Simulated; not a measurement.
# TiAl: 7 runs along one coordinate

System: TiAl (2 atoms in the cell).
Method: Kohn-Sham DFT of a periodic cell, LDA, all-electron LAPW, scalar-relativistic, no spin polarisation.

The 7 runs differ only in the geometry, by an even scaling of the cell at fixed fractional positions. The structure derives from an entry of the Crystallography Open Database.

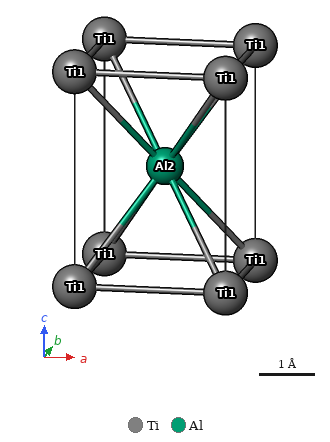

Figure 1. The structure of run 4 (ball-and-stick view of the cell of the calculation, seen slightly off an axis; atoms are numbered from 1 in the order of the input).

**Input of run 4**
```yaml
crystal:
  lattice:
    - [2.8373, 0.0, 0.0]
    - [0.0, 2.8373, 0.0]
    - [0.0, 0.0, 4.0591]
  atoms:
    - { symbol: Ti, position: [0.0, 0.0, 0.0] }
    - { symbol: Al, position: [0.5, 0.5, 0.5] }
kpoints:
  mp_grid: { grid: [9, 9, 7] }
scf:
  occupations: { method: fermi_dirac, width: 0.05 }
hamiltonian:
  xc: lda
  pseudopotentials: { kind: all_electron, lapw: { basis_error: 0.001 } }
output:
  forces: true
  stress: true
  eigenvalues: true
```

Command:
```bash
dft run input.yaml --threads 1 --pin off --max-ram 3072MiB --backend cpu --events-out ev --progress --plain --runs-dir out
```

Run 2 differs from it as follows:
```diff
-    - [2.8373, 0.0, 0.0]
-    - [0.0, 2.8373, 0.0]
-    - [0.0, 0.0, 4.0591]
+    - [2.7989534074, 0.0, 0.0]
+    - [0.0, 2.7989534074, 0.0]
+    - [0.0, 0.0, 4.0042405724]
```

**Results, with one run withheld**

| run | volume per atom (Å³) | free energy per atom, from the lowest run given (meV) | pressure (GPa) |
| --- | --- | --- | --- |
| 1 | 15.358 | 0.00 | −0.43 |
| 2 | 15.685 | ? | ? |
| 3 | 16.012 | 11.92 | −5.25 |
| 4 | 16.338 | 24.77 | −7.31 |
| 5 | 16.665 | 41.61 | −9.16 |
| 6 | 16.992 | 62.02 | −10.83 |
| 7 | 17.319 | 85.66 | −12.33 |

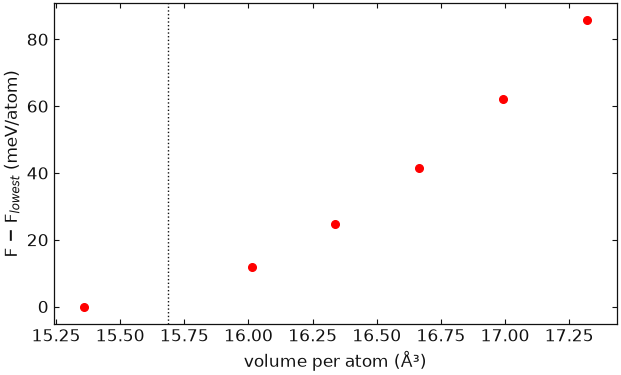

Figure 2. Free energy per atom of the runs given; the dotted line marks run 2.

What should run 2 give?

A cubic polynomial in V^(−2/3) (the Birch–Murnaghan form), fitted to the 6 runs given, misses them by at most 0.01 meV per atom. With x = V^(−2/3) − 0.15476 Å⁻², it reads F = 28.883 − 7777.4 x + 5.2096e+05 x² + 1.9438e+05 x³ (meV per atom). At run 2 it gives 3.49 meV per atom, and the run itself gives 3.50. The slope of the fit gives a pressure −dF/dV of −2.97 GPa there, and the run prints −2.97 GPa. The fit has no minimum inside this range.

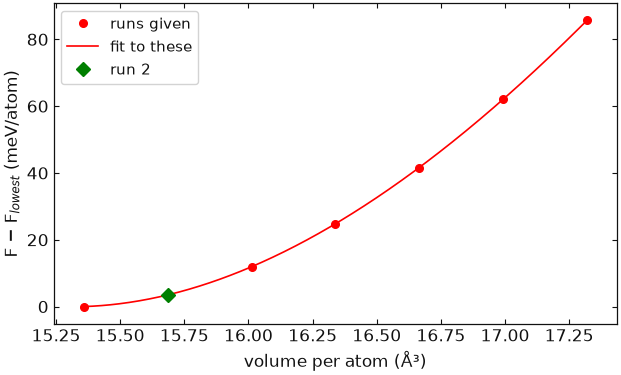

Figure 3. The fit and the withheld run.

**Output, shortened to warnings, some set-up lines, iterations and results (run 2)**
```
Basis set: ecut = 236.08550003289682 eV, 255 PW (Γ), exchange–correlation at level 2
Symmetry: 16 space group operations
k-points: 60 of 567
Initial density: superposition of atomic densities (chi_scale 0.1, normalization cell, long waves kept (reshape's long-wave potential 0.00 eV rms))
[...]
SCF iter   1: F=—  HF=-29768.063684 eV  |F-HF|=—  |Δ(HF+E_count)|=         —  Δρ=2.08e-2  dr2=1.95e-1  ethr=8.49e-4  ⟨swp⟩=2.6  Hψ=6783  notcnv=0
SCF iter   2: F=—  HF=-29767.884995 eV  |F-HF|=—  |Δ(HF+E_count)|=   1.79e-1  Δρ=5.52e-3  dr2=9.00e-3  ethr=3.92e-5  ⟨swp⟩=2.0  Hψ=5043  notcnv=0
SCF iter   3: F=—  HF=-29767.885736 eV  |F-HF|=—  |Δ(HF+E_count)|=         —  Δρ=6.09e-3  dr2=2.78e-2  ethr=3.91e-5  ⟨swp⟩=3.0  Hψ=3158  notcnv=0
SCF iter   4: F=—  HF=-29767.876884 eV  |F-HF|=—  |Δ(HF+E_count)|=   8.85e-3  Δρ=1.75e-3  dr2=1.70e-3  ethr=3.91e-5  ⟨swp⟩=2.9  Hψ=3090  notcnv=0
SCF iter   5: F=—  HF=-29767.875879 eV  |F-HF|=—  |Δ(HF+E_count)|=   1.00e-3  Δρ=3.00e-4  dr2=3.21e-5  ethr=7.37e-6  ⟨swp⟩=2.0  Hψ=2755  notcnv=0
SCF iter   6: F=—  HF=-29767.875863 eV  |F-HF|=—  |Δ(HF+E_count)|=   1.65e-5  Δρ=3.09e-5  dr2=2.03e-7  ethr=1.40e-7  ⟨swp⟩=2.1  Hψ=2761  notcnv=0
SCF iter   7: F=-29767.875863 eV  HF=-29767.875863 eV  |F-HF|=9.82e-10  |Δ(HF+E_count)|=   5.67e-8  Δρ=2.18e-6  dr2=6.34e-10  ethr=8.85e-10  ⟨swp⟩=2.7  Hψ=2862  notcnv=0
SCF 1 converged in 7 iterations: F = -29767.875863 eV  dr2 = 6.34e-10
SCF converged after 7 iterations
Free energy (F): -29767.875863 eV
Harris-Foulkes:  -29767.875863 eV  (|F-HF|=9.82e-10)
Internal energy: -29767.858849 eV  (E = F + TS)
E sigma→0 (E₀):  -29767.867356 eV
Entropy (-TS):   -0.017013 eV (-8.507 meV/atom)
Fermi energy:    12.358590 eV
--- Per-component energies (eV) ---
  E_band       = -627.325839
  E_kinetic    = 29983.728666
  E_xc         = -1580.785215
  E_electrostatic = -58170.802301  (all electrons and nuclei)
  E_smearing   = -0.017013  (= −TS)
  E_closure    = 0.000000  (closes the sum)
  E_atoms      = -29755.342400  (free atoms, spherical and without spin; not in F)
  Σ components = -29767.875863   (vs F -29767.875863, Δ=0.00e0)
  Basis errors (estimates in eV, not in F): energy 8.9e-5 per atom: plane waves 5.5e-5 (2.8e-5 summed), levels above the bands 6.5e-43, relativity 1.8e-9, radial functions 3.4e-5, core shells 6.7e-8; eigenvalues (radial functions only) 1.6e-6; not estimated: angular momenta, meshes, grids; target …
--- Forces (eV/Å), atoms counted from 1 ---
  atom   1  Ti     0.00000000     0.00000000     0.00000000
  atom   2  Al     0.00000000     0.00000000     0.00000000
  max |Σ_I F_I| component: 6.90e-31 eV/Å
--- Stress (GPa, compression-positive) ---
       -3.279884       0.000000       0.000000
        0.000000      -3.279884       0.000000
        0.000000       0.000000      -2.336452
  P = ⅓ Tr σ = -2.9654 GPa (-29.654 kbar)
```

Run times: 7 timed runs behind this (LDA single point; inputs of 2 atoms) needed 6 to 7.5 s of wall time each (median 6.5 s), on one thread of AMD EPYC 7R13 (Zen 3). The hosts were shared, and the program was a development build.
